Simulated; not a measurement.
## FePO$_{4}$: geometry relaxation (part 1 of 4)

FePO$_{4}$ (C2, 18 atoms in the cell), computed with DFT PBE+U, scalar-relativistic, plane waves, PAW, Ueff = 4 eV on Fe d, spin-polarised.

The structure derives from an entry of the Crystallography Open Database. Figures and captions count atoms from 1; the log counts them from 0 in places.

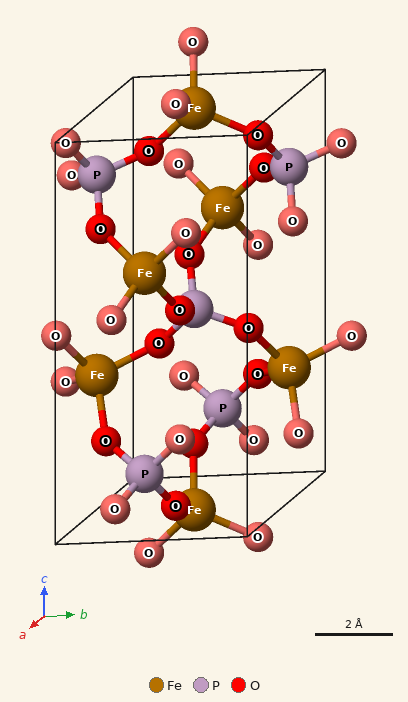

*The structure as given in the input (ball-and-stick view of the cell of the calculation, seen at an oblique angle; neighbours outside the cell are drawn fainter).*

**The input**
```yaml
crystal:
  lattice:
    - [5.027, 0.0, 0.0]
    - [-2.5135, 4.3535097048, 0.0]
    - [0.0, 0.0, 11.234]
  atoms:
    - { symbol: Fe, position: [0.4647697091, 0.000187908, 0.3335799522], spin: 4.16 }
    - { symbol: Fe, position: [0.000187908, 0.4647697091, 0.6664200478], spin: 4.16 }
    - { symbol: Fe, position: [0.5345868359, 0.5345868359, 0.0], spin: -4.16 }
    - { symbol: P, position: [0.4651701892, -0.0002041481, 0.8332642949] }
    - { symbol: P, position: [-0.0002041481, 0.4651701892, 0.1667357051] }
    - { symbol: P, position: [0.5351060084, 0.5351060084, 0.5] }
    - { symbol: O, position: [0.4173260218, 0.306081643, 0.3994046499] }
    - { symbol: O, position: [0.6959741524, 0.113347444, 0.7333315553] }
    - { symbol: O, position: [0.8863773665, 0.582002175, 0.0666527013] }
    - { symbol: O, position: [0.306081643, 0.4173260218, 0.6005953501] }
    - { symbol: O, position: [0.113347444, 0.6959741524, 0.2666684447] }
    - { symbol: O, position: [0.582002175, 0.8863773665, 0.9333472987] }
    - { symbol: O, position: [0.4150584366, 0.2518058933, 0.8790947352] }
    - { symbol: O, position: [0.7475624022, 0.1632912485, 0.2126762018] }
    - { symbol: O, position: [0.8374640867, 0.5840926273, 0.5451052055] }
    - { symbol: O, position: [0.2518058933, 0.4150584366, 0.1209052648] }
    - { symbol: O, position: [0.1632912485, 0.7475624022, 0.7873237982] }
    - { symbol: O, position: [0.5840926273, 0.8374640867, 0.4548947945] }
basis:
  ecutwfc: 420
  ecutrho_ratio: 4
kpoints:
  mp_grid: { grid: [4, 4, 2] }
hamiltonian:
  xc: pbe
  hubbard:
    sites:
      - { species: Fe, l: d, u_eff: 4.0, starting_ns: start.occupation_matrices }
    ns_hold: { iters: 6 }
  pseudopotentials: { kind: paw, frozen_core: stored }
scf:
  occupations: { method: gaussian, width: 0.05 }
  lower_state_search: "off"
output:
  forces: true
  stress: true
  eigenvalues: true
  populations: true
  efg:
    contact_densities: true
    quadrupole_moments_barn: { Fe: 0.16, O: -0.02558 }
magnetization:
  spin_polarized: true
relax:
  f_tol: 0.01
  max_steps: 40
```

Run on 8 threads of Intel Xeon @ 2.50GHz (Skylake/Cascade Lake), 189 GiB of memory available, shared host.

Run as:
```bash
dft run input.yaml --threads 8 --pin off --max-ram 22528MiB --backend cpu --events-out ev --progress --plain --runs-dir out
```

**Output**
```
Warning: output.stress: scf.convergence.dr2_threshold = 1e-7 eV (the SCF's general default) is looser than the 1.8e-9 eV advised for a printed stress (1e-10 eV for each atom of the cell: 18). What an SCF threshold leaves in a stress goes as its square root, and in the free energy as the threshold itself, and one threshold admits the most on a small cell: of the crystals measured, under no hybrid functional and no lock of the moments, on runs that ended without the residual-converged pass, on stresses that held no estimate of that error, the worst erred by over 100 MPa in a component at 1e-7 eV an atom and by under 5 at 1e-10. Every solve of this run answers to scf.convergence.dr2_threshold, and the tensor of one is reported: a single SCF on the reported geometry and on this run's grids (its basis.xc_grid and basis.ecutrho_ratio typed), with scf.convergence.dr2_threshold at 1.8e-9 eV or tighter, prints it and tightens no other solve. Else set scf.convergence.dr2_threshold to 1.8e-9 eV or tighter. The threshold is an SCF's pass mark: one that does not reach it within its budget of iterations ends unconverged, or closes short of it on a stop that the run arms, and scf.convergence.dr2_threshold's page says what that costs each kind of run
Fe: projections on atomic orbitals take those of the free atom [Ne] 3s2 3p6 3d6 4s2, of charge +0.00 (hamiltonian.pseudopotentials.projection_atoms); the dataset's partial waves leave at most 1.1e-6 of an orbital's norm unspanned inside its sphere
P: projections on atomic orbitals take those of the free atom [Ne] 3s2 3p3, of charge +0.00 (hamiltonian.pseudopotentials.projection_atoms); the dataset's partial waves leave at most 1.0e-7 of an orbital's norm unspanned inside its sphere
O: projections on atomic orbitals take those of the free atom [He] 2s2 2p4, of charge +0.00 (hamiltonian.pseudopotentials.projection_atoms); the dataset's partial waves leave at most 1.9e-8 of an orbital's norm unspanned inside its sphere
hamiltonian.hubbard.sites[].starting_ns: atoms 0, 1, 2 take their starting occupation matrices from start.occupation_matrices, whose run converged (SHA-256 )
Engine: dft, x86_64-unknown-linux-gnu
Pseudopotentials: kind: paw
Pseudopotential: Fe, paw, valence charge 16, recommended cutoff 420 eV (normal), Fe.paw
Pseudopotential: P, paw, valence charge 5, recommended cutoff 420 eV (normal), P.paw
Pseudopotential: O, paw, valence charge 6, recommended cutoff 420 eV (normal), O.paw
Functional definition: PBE
  parameter kappa = 0.804
  parameter beta = 0.06672455060314922
  exchange = pbe_x(kappa = kappa, mu = beta*pi^2/3)
  correlation = pbe_c(beta = beta)
Crystal: 18 atoms, lattice volume = 245.857 Å³
Basis set: ecut = 420 eV, 4891 PW (Γ), exchange–correlation on 72×72×160 points (8 copies of the dense FFT grid, shifted against one another)
Bands: 92, of which v1, the nominal top of the filled ones, is band 68 counted from 1 (67 counted from 0)
Symmetry: 2 space group operations
Space group: C2 (ITA 5), of the structure as read, at distance tolerance 6.3e-5 Å
Magnetic group: BNS 5.13 (UNI 20), of the structure as read, at distance tolerance 6.3e-5 Å
k-points: 14 of 32 (time reversal used)
Non-local potential: Fe, projectors of the file, l = 0: 3, l = 1: 2, l = 2: 3, l = 3: 1
Non-local potential: P, projectors of the file, l = 0: 2, l = 1: 2, l = 2: 2
Non-local potential: O, projectors of the file, l = 0: 2, l = 1: 2, l = 2: 1
PAW form: soft (Blöchl's): semilocal exchange-correlation on the pseudo side does not see the compensation charge
PAW one-centre angular grid: Fe, 590 points (default); XC on 64 Gauss nodes
PAW one-centre angular grid: P, 110 points (default); XC on 64 Gauss nodes
PAW one-centre angular grid: O, 110 points (default); XC on 64 Gauss nodes
Initial density: superposition of atomic densities (chi_scale 0.1, normalization cell, long waves kept (reshape's long-wave potential 0.05 eV rms))
Starting moments: Σ|m| = 12.48 μB on 3 of 18 sites
Initial wavefunctions: pseudopotential atomic-orbital guess
Functional: x = pbe(κ = 0.804, μ = 0.2195149727645171), c = pbe(β = 0.06672455060314922)
SCF iter   1: F=—  HF=-22525.153172 eV  |F-HF|=—  |Δ(HF+E_count)|=         —  Δρ=9.69e-2 (↑8.82e-2 ↓9.69e-2)  dr2=7.87e1  dr2_m=3.26e0  M=4.999 μB ∫|m|=13.467 μB  β_m=0.30  ethr=3.10e-3  ⟨swp⟩=7.0  Hψ=11936  notcnv=0  defer=96
preconditioner: auto → Resta (q_TF=auto, 2.469 Å⁻¹)  ε∞=3.7  [insulator: Δε(μ)=0.158 eV  Ē_g=15.114 eV  σ=0.050 eV  W_gap=0.97  n_scr=50 (ndim 8)  ℏωp=25.0 eV  f_vac=0.113  D(μ)=0.11/eV (n_scr^D=0)  ε∞_Penn≈3.7]
spin=Collinear: Resta preconditioning applied to the charge; magnetization (m = ρ↑ − ρ↓) channel mixes plain (no charge-response kernel on spin).
SCF iter   2: F=—  HF=-22517.584596 eV  |F-HF|=—  |Δ(HF+E_count)|=    7.57e0  Δρ=6.16e-2 (↑5.32e-2 ↓6.16e-2)  dr2=1.69e1  dr2_m=2.66e0  M=5.000 μB ∫|m|=14.828 μB  β_m=1.00  ethr=3.10e-3  ⟨swp⟩=4.0  Hψ=5493  notcnv=0  defer=470
SCF iter   3: F=—  HF=-22514.217939 eV  |F-HF|=—  |Δ(HF+E_count)|=    3.37e0  Δρ=2.35e-2 (↑2.35e-2 ↓2.22e-2)  dr2=3.95e0  dr2_m=4.14e-2  M=5.000 μB ∫|m|=14.755 μB  β_m=0.30  ethr=3.10e-3  ⟨swp⟩=2.3  Hψ=4887  notcnv=0  defer=471
SCF iter   4: F=—  HF=-22514.744519 eV  |F-HF|=—  |Δ(HF+E_count)|=   5.27e-1  Δρ=1.85e-2 (↑1.59e-2 ↓1.85e-2)  dr2=1.44e0  dr2_m=1.94e-1  M=5.000 μB ∫|m|=14.605 μB  β_m=0.30  ethr=2.92e-3  ⟨swp⟩=2.0  Hψ=4318  notcnv=0  defer=476
SCF iter   5: F=—  HF=-22515.407226 eV  |F-HF|=—  |Δ(HF+E_count)|=   6.63e-1  Δρ=1.59e-2 (↑1.49e-2 ↓1.59e-2)  dr2=2.09e0  dr2_m=1.71e-2  M=5.000 μB ∫|m|=14.795 μB  β_m=1.00  ethr=1.07e-3  ⟨swp⟩=3.8  Hψ=4797  notcnv=0  defer=471
SCF iter   6: F=—  HF=-22515.152140 eV  |F-HF|=—  |Δ(HF+E_count)|=   2.55e-1  Δρ=5.85e-3 (↑5.85e-3 ↓5.05e-3)  dr2=2.58e-1  dr2_m=1.06e-2  M=5.000 μB ∫|m|=14.751 μB  β_m=0.30  ethr=1.07e-3  ⟨swp⟩=2.8  Hψ=4296  notcnv=0  defer=471
SCF iter   7: F=—  HF=-22515.214370 eV  |F-HF|=—  |Δ(HF+E_count)|=   6.22e-2  Δρ=3.34e-3 (↑3.30e-3 ↓3.34e-3)  dr2=4.25e-3  dr2_m=2.27e-2  M=5.000 μB ∫|m|=14.722 μB  β_m=0.30  ethr=1.91e-4  ⟨swp⟩=2.7  Hψ=3550  notcnv=0  defer=471
Mixer restart at iter 7: flushing history
SCF iter   8: F=—  HF=-22515.274870 eV  |F-HF|=—  |Δ(HF+E_count)|=         —  Δρ=3.15e-3 (↑2.60e-3 ↓3.15e-3)  dr2=1.33e-2  dr2_m=1.61e-2  M=5.000 μB ∫|m|=14.718 μB  β_m=0.30  ethr=3.15e-6  ⟨swp⟩=2.3  Hψ=4977  notcnv=0  defer=471
SCF iter   9: F=—  HF=-22515.299240 eV  |F-HF|=—  |Δ(HF+E_count)|=   2.44e-2  Δρ=1.71e-3 (↑1.61e-3 ↓1.71e-3)  dr2=1.24e-3  dr2_m=6.01e-3  M=5.000 μB ∫|m|=14.727 μB  β_m=1.00  ethr=3.15e-6  ⟨swp⟩=2.0  Hψ=4205  notcnv=0  defer=471
SCF iter  10: F=—  HF=-22515.317037 eV  |F-HF|=—  |Δ(HF+E_count)|=   1.78e-2  Δρ=3.98e-4 (↑3.98e-4 ↓3.89e-4)  dr2=1.34e-3  dr2_m=1.37e-4  M=5.000 μB ∫|m|=14.732 μB  β_m=1.00  ethr=9.16e-7  ⟨swp⟩=2.0  Hψ=4301  notcnv=0  defer=471
SCF iter  11: F=—  HF=-22515.321453 eV  |F-HF|=—  |Δ(HF+E_count)|=   4.42e-3  Δρ=9.19e-4 (↑7.51e-4 ↓9.19e-4)  dr2=5.48e-3  dr2_m=3.96e-4  M=5.000 μB ∫|m|=14.741 μB  β_m=1.00  ethr=9.16e-7  ⟨swp⟩=2.0  Hψ=4208  notcnv=0  defer=471
SCF iter  12: F=—  HF=-22515.322047 eV  |F-HF|=—  |Δ(HF+E_count)|=   5.94e-4  Δρ=2.18e-4 (↑2.18e-4 ↓1.80e-4)  dr2=1.29e-4  dr2_m=6.82e-5  M=5.000 μB ∫|m|=14.737 μB  β_m=0.30  ethr=9.16e-7  ⟨swp⟩=2.0  Hψ=4160  notcnv=0  defer=471
SCF iter  13: F=—  HF=-22515.323400 eV  |F-HF|=—  |Δ(HF+E_count)|=   1.35e-3  Δρ=1.74e-4 (↑1.59e-4 ↓1.74e-4)  dr2=1.45e-5  dr2_m=5.86e-5  M=5.000 μB ∫|m|=14.737 μB  β_m=0.30  ethr=9.55e-8  ⟨swp⟩=2.0  Hψ=3995  notcnv=0  defer=471
Mixer restart at iter 13: flushing history
spin-set hold released at iteration 13 (site moments contracting): the magnetisation degrees of freedom join the quasi-Newton model from the next iteration; the mixer history was flushed
SCF iter  14: F=—  HF=-22515.324074 eV  |F-HF|=—  |Δ(HF+E_count)|=   6.74e-4  Δρ=1.04e-4 (↑1.04e-4 ↓1.03e-4)  dr2=4.74e-6  dr2_m=2.33e-5  M=5.000 μB ∫|m|=14.737 μB  β_m=0.65  ethr=1.07e-8  ⟨swp⟩=2.0  Hψ=3993  notcnv=0  defer=471
SCF iter  15: F=—  HF=-22515.324774 eV  |F-HF|=—  |Δ(HF+E_count)|=   7.00e-4  Δρ=1.14e-4 (↑1.01e-4 ↓1.14e-4)  dr2=8.03e-5  dr2_m=3.62e-6  M=5.000 μB ∫|m|=14.738 μB  β_m=0.50  ethr=1.85e-9  ⟨swp⟩=16.4  Hψ=17232  notcnv=0
iter 16 did not close the SCF: its close was put off until two iterations running show no level that it waits for move by more than its bar (scf_convergence_deferred on its scf_iter line)
SCF iter  16: F=-22515.324759 eV  HF=-22515.324758 eV  |F-HF|=1.30e-6  |Δ(HF+E_count)|=   1.64e-5  Δρ=2.40e-5 (↑2.20e-5 ↓2.40e-5)  dr2=6.24e-7  dr2_m=1.06e-6  M=5.000 μB ∫|m|=14.739 μB  β_m=0.75  ethr=1.85e-9  ⟨swp⟩=6.0  Hψ=11854  notcnv=0
SCF iter  17: F=-22515.324759 eV  HF=-22515.324759 eV  |F-HF|=1.43e-7  |Δ(HF+E_count)|=   1.43e-6  Δρ=7.37e-6 (↑6.45e-6 ↓7.37e-6)  dr2=1.54e-7  dr2_m=7.52e-8  M=5.000 μB ∫|m|=14.739 μB  ethr=4.62e-10  ⟨swp⟩=3.0  Hψ=7819  notcnv=0
SCF 1 converged in 17 iterations: F = -22515.324759 eV  dr2 = 1.54e-7
  greatest PAW one-centre occupation: 1.002 electrons in one spin orbital (limit 2), on the Fe atom at site 2 (counted from 0), in its partial waves of l = 1
relax step   1: F+E_penalty+E_count = -22515.32475910 eV  Δ(F+E_penalty+E_count) = +0.000e0 eV  max|allowed force component| = 1.683e0 eV/Å  Δτ_max = 0.0000 Å  (17 SCF iters, dr2 threshold 2.50e-6 eV, accepted)
Initial density: handed on by an earlier stage of this run
Starting moments: Σ|m| = 12.48 μB on 3 of 18 sites; this step starts from the density that it was given
Initial wavefunctions: those handed on with the density
iter 1 solved again at ethr=5.32e-5 eV; its pass at ethr=3.10e-3 eV (dr2=7.18e-2 eV) is discarded
SCF iter   1: F=—  HF=-22515.726996 eV  |F-HF|=—  |Δ(HF+E_count)|=         —  Δρ=3.99e-3 (↑3.99e-3 ↓3.84e-3)  dr2=7.25e-2  dr2_m=4.96e-3  M=5.000 μB ∫|m|=14.737 μB  β_m=0.30  ethr=5.32e-5  ⟨swp⟩=2.0  Hψ=9518  notcnv=0  defer=471
preconditioner: auto → Resta (q_TF=auto, 2.469 Å⁻¹)  ε∞=3.8  [insulator: Δε(μ)=2.450 eV  Ē_g=14.806 eV  σ=0.050 eV  W_gap=1.00  n_scr=50 (ndim 8)  ℏωp=25.0 eV  f_vac=0.213  D(μ)=0.00/eV (n_scr^D=0)  ε∞_Penn≈3.8]
spin=Collinear: Resta preconditioning applied to the charge; magnetization (m = ρ↑ − ρ↓) channel mixes plain (no charge-response kernel on spin).
SCF iter   2: F=—  HF=-22515.717090 eV  |F-HF|=—  |Δ(HF+E_count)|=   9.91e-3  Δρ=2.69e-3 (↑2.69e-3 ↓2.55e-3)  dr2=2.99e-2  dr2_m=2.52e-3  M=5.000 μB ∫|m|=14.743 μB  β_m=0.51  ethr=5.32e-5  ⟨swp⟩=1.9  Hψ=2241  notcnv=0  defer=471
SCF iter   3: F=—  HF=-22515.713090 eV  |F-HF|=—  |Δ(HF+E_count)|=   4.00e-3  Δρ=1.27e-3 (↑1.17e-3 ↓1.27e-3)  dr2=8.08e-3  dr2_m=4.75e-4  M=5.000 μB ∫|m|=14.737 μB  β_m=0.48  ethr=2.22e-5  ⟨swp⟩=2.0  Hψ=3537  notcnv=0  defer=471
SCF iter   4: F=—  HF=-22515.711882 eV  |F-HF|=—  |Δ(HF+E_count)|=   1.21e-3  Δρ=3.02e-4 (↑2.58e-4 ↓3.02e-4)  dr2=5.81e-4  dr2_m=2.09e-5  M=5.000 μB ∫|m|=14.743 μB  β_m=0.56  ethr=5.98e-6  ⟨swp⟩=2.0  Hψ=3449  notcnv=0  defer=471
SCF iter   5: F=—  HF=-22515.711920 eV  |F-HF|=—  |Δ(HF+E_count)|=   3.82e-5  Δρ=1.14e-4 (↑1.07e-4 ↓1.14e-4)  dr2=8.22e-5  dr2_m=3.66e-6  M=5.000 μB ∫|m|=14.742 μB  β_m=0.67  ethr=4.30e-7  ⟨swp⟩=2.5  Hψ=3391  notcnv=0  defer=471
SCF iter   6: F=—  HF=-22515.711957 eV  |F-HF|=—  |Δ(HF+E_count)|=   3.69e-5  Δρ=6.08e-5 (↑3.80e-5 ↓6.08e-5)  dr2=1.89e-5  dr2_m=1.24e-6  M=5.000 μB ∫|m|=14.742 μB  β_m=0.72  ethr=6.09e-8  ⟨swp⟩=2.2  Hψ=3412  notcnv=0  defer=471
SCF iter   7: F=—  HF=-22515.711964 eV  |F-HF|=—  |Δ(HF+E_count)|=   7.11e-6  Δρ=3.87e-5 (↑3.87e-5 ↓2.24e-5)  dr2=7.76e-6  dr2_m=3.37e-7  M=5.000 μB ∫|m|=14.742 μB  β_m=0.72  ethr=1.40e-8  ⟨swp⟩=11.7  Hψ=13640  notcnv=0
Mixer restart at iter 7: flushing history
SCF iter   8: F=—  HF=-22515.712008 eV  |F-HF|=—  |Δ(HF+E_count)|=         —  Δρ=3.25e-5 (↑3.25e-5 ↓2.33e-5)  dr2=6.21e-6  dr2_m=2.43e-7  M=5.000 μB ∫|m|=14.742 μB  β_m=0.72  ethr=5.75e-9  ⟨swp⟩=1.0  Hψ=2105  notcnv=0
SCF iter   9: F=—  HF=-22515.712260 eV  |F-HF|=—  |Δ(HF+E_count)|=   2.52e-4  Δρ=5.84e-5 (↑5.84e-5 ↓4.43e-5)  dr2=1.18e-5  dr2_m=2.12e-6  M=5.000 μB ∫|m|=14.742 μB  β_m=0.86  ethr=4.60e-9  ⟨swp⟩=5.5  Hψ=8844  notcnv=0
SCF iter  10: F=—  HF=-22515.712341 eV  |F-HF|=—  |Δ(HF+E_count)|=   8.08e-5  Δρ=1.50e-4 (↑1.50e-4 ↓7.97e-5)  dr2=1.00e-4  dr2_m=4.93e-6  M=5.000 μB ∫|m|=14.741 μB  β_m=0.64  ethr=4.60e-9  ⟨swp⟩=3.0  Hψ=4444  notcnv=0
SCF iter  11: F=-22515.712323 eV  HF=-22515.712322 eV  |F-HF|=3.06e-7  |Δ(HF+E_count)|=   1.83e-5  Δρ=2.28e-5 (↑1.91e-5 ↓2.28e-5)  dr2=9.18e-7  dr2_m=4.90e-7  M=5.000 μB ∫|m|=14.741 μB  ethr=4.60e-9  ⟨swp⟩=3.8  Hψ=9270  notcnv=0
SCF 2 converged in 11 iterations: F = -22515.712323 eV  dr2 = 9.18e-7
relax step   2: F+E_penalty+E_count = -22515.71232271 eV  Δ(F+E_penalty+E_count) = -3.876e-1 eV  max|allowed force component| = 1.044e0 eV/Å  Δτ_max = 0.0445 Å  (11 SCF iters, dr2 threshold 1.00e-4 eV, accepted)
[... from here on the SCF iterations and repeated set-up lines of each step are left out, up to the last step ...]
SCF 3 converged in 12 iterations: F = -22515.975428 eV  dr2 = 1.15e-5
relax step   3: F+E_penalty+E_count = -22515.97542822 eV  Δ(F+E_penalty+E_count) = -2.631e-1 eV  max|allowed force component| = 4.649e-1 eV/Å  Δτ_max = 0.1887 Å  (12 SCF iters, dr2 threshold 6.82e-5 eV, accepted)
SCF 4 converged in 12 iterations: F = -22516.169200 eV  dr2 = 6.89e-6
relax step   4: F+E_penalty+E_count = -22516.16920006 eV  Δ(F+E_penalty+E_count) = -1.938e-1 eV  max|allowed force component| = 1.431e-1 eV/Å  Δτ_max = 0.0882 Å  (12 SCF iters, dr2 threshold 4.28e-5 eV, accepted)
SCF 5 converged in 12 iterations: F = -22516.174415 eV  dr2 = 5.89e-7
relax step   5: F+E_penalty+E_count = -22516.17441546 eV  Δ(F+E_penalty+E_count) = -5.215e-3 eV  max|allowed force component| = 5.321e-2 eV/Å  Δτ_max = 0.0230 Å  (12 SCF iters, dr2 threshold 1.94e-6 eV, accepted)
SCF 6 converged in 12 iterations: F = -22516.174894 eV  dr2 = 6.39e-8
relax step   6: F+E_penalty+E_count = -22516.17489450 eV  Δ(F+E_penalty+E_count) = -4.790e-4 eV  max|allowed force component| = 1.746e-2 eV/Å  Δτ_max = 0.0057 Å  (12 SCF iters, dr2 threshold 2.68e-7 eV, accepted)
SCF 7 converged in 12 iterations: F = -22516.174714 eV  dr2 = 1.45e-8
relax step   7: F+E_penalty+E_count = -22516.17471392 eV  Δ(F+E_penalty+E_count) = +1.806e-4 eV  max|allowed force component| = 2.033e-2 eV/Å  Δτ_max = 0.0063 Å  (12 SCF iters, rejected (line search))
SCF 8 converged in 12 iterations: F = -22516.174895 eV  dr2 = 1.39e-8
relax step   8: F+E_penalty+E_count = -22516.17489453 eV  Δ(F+E_penalty+E_count) = -3.313e-8 eV  max|allowed force component| = 1.740e-2 eV/Å  Δτ_max = 0.0000 Å  (12 SCF iters, accepted)
SCF 9 converged in 12 iterations: F = -22516.174711 eV  dr2 = 1.44e-8
relax step   9: F+E_penalty+E_count = -22516.17471077 eV  Δ(F+E_penalty+E_count) = +1.838e-4 eV  max|allowed force component| = 2.049e-2 eV/Å  Δτ_max = 0.0064 Å  (12 SCF iters, rejected (line search))
SCF 10 converged in 11 iterations: F = -22516.174889 eV  dr2 = 3.89e-8
relax step  10: F+E_penalty+E_count = -22516.17488921 eV  Δ(F+E_penalty+E_count) = +5.324e-6 eV  max|allowed force component| = 1.373e-2 eV/Å  Δτ_max = 0.0016 Å  (11 SCF iters, rejected (line search))
```

Cost: the PBE+U relaxation behind this (18 atoms in its input) took 4.4 min of wall time on 8 threads of Intel Xeon at 2.5 GHz (Skylake/Cascade Lake). The machine was shared with other jobs. The program was a development build.
